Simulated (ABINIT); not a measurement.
AgBr (Fm-3m), treated twice.

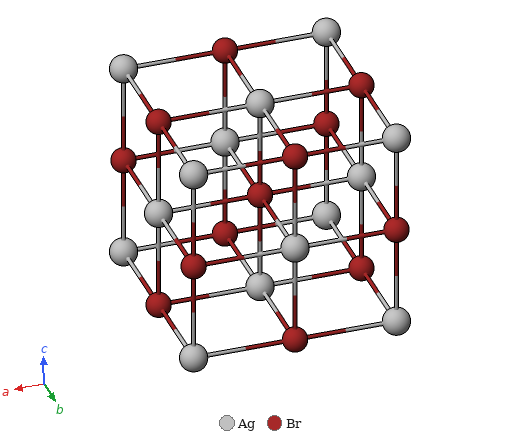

The structure (silver light grey, bromine red). Some periodic images of atoms are drawn too.

The database entry behind the starting cell differs from later determinations by our own check (about 0.6 % short of the room-temperature cell), so it need not match the best structure at ambient conditions.

```xyz
2
Lattice="0.0000 2.8702 2.8702 2.8702 0.0000 2.8702 2.8702 2.8702 0.0000" Properties=species:S:1:pos:R:3 pbc="T T T"
Ag    0.0000    0.0000    0.0000
Br    2.8702    2.8702    2.8702
```

The cell and positions come from the Crystallography Open Database and are kept as given unless a step says otherwise.

The first (ABINIT, G0W0 on PBE, norm-conserving files, 4×4×4 mesh, 89 bands, screening to 136.1 eV, Godby-Needs plasmon pole) moved the gap on the mesh from 0.67 eV to 1.58 eV.

Q: What gap does the second give (ABINIT, self-consistent COHSEX on PBE, norm-conserving files, 4×4×4 mesh, 89 bands, screening to 136.1 eV, static, carried to self-consistency)?

2.77 eV, that is +1.19 eV from the first. The static self-energy lacks the factor Z, and iterating it weakens the screening, so it overshoots.

The 4×4×4 mesh is coarse for this cell, which bears on the long-range parts of exchange and screening.

In the updated screening the q = 0 part is built from Kohn-Sham bands under a rigid shift, the other q from the quasiparticle levels.

Wall times in the study that this comes from, which may hold more runs than are used here (ABINIT, PBE, AgBr, 2 atoms, cutoff 37 Ha), all on 4 MPI ranks of AMD EPYC 9R45 (Zen 5), shared host:

| run | k-mesh | bands | screening cutoff | frequencies | runs | wall time |
| --- | --- | --- | --- | --- | --- | --- |
| SCF | 6×6×6 | – | – | – | 1 | 7.1 s |
| states at fixed density | 4×4×4 | 97 | – | – | 1 | 29 s |
| screening | 4×4×4 | 89 | 5 Ha | plasmon pole | 1 | 12 s |
| G0W0 self-energy | 4×4×4 | 89 | 5 Ha | plasmon pole | 1 | 5.3 s |
| self-consistent COHSEX self-energy, one cycle | 4×4×4 | 89 | 5 Ha | – | 9 | 37 to 39 s each |
| screening, one cycle | 4×4×4 | 89 | 5 Ha | – | 16 | 3.6 to 10 s each |

Each time is that of one step. Some steps read the files of earlier runs, which need not all be listed here.

[Paths, hosts, dates, memory and timing lines, banners, echoed tables and standing remarks are left out of the program output.]

[Logs are printed without paths, hosts, clocks, repeated set-up lines and the standing remarks that a program may print on its own settings, such as how far it seeks lower states.]

[Runs of the session that timed out or met a known fault of the program may be left out.]

[Hosts, paths, dates, database ids (printed as entryN), source tags and the programs' standing remarks are cut or masked in the printed files.]

[G0W0 gaps are taken among the corrected bands and points alone; a level outside them can change the order at an edge.]

[Where the unnamed code stands beside ABINIT at settings called matched, ABINIT's density can come from a denser mesh and the files from another edition; pairs whose starting gaps differed by over 0.03 eV were left out, so agreement reads better than it is.]
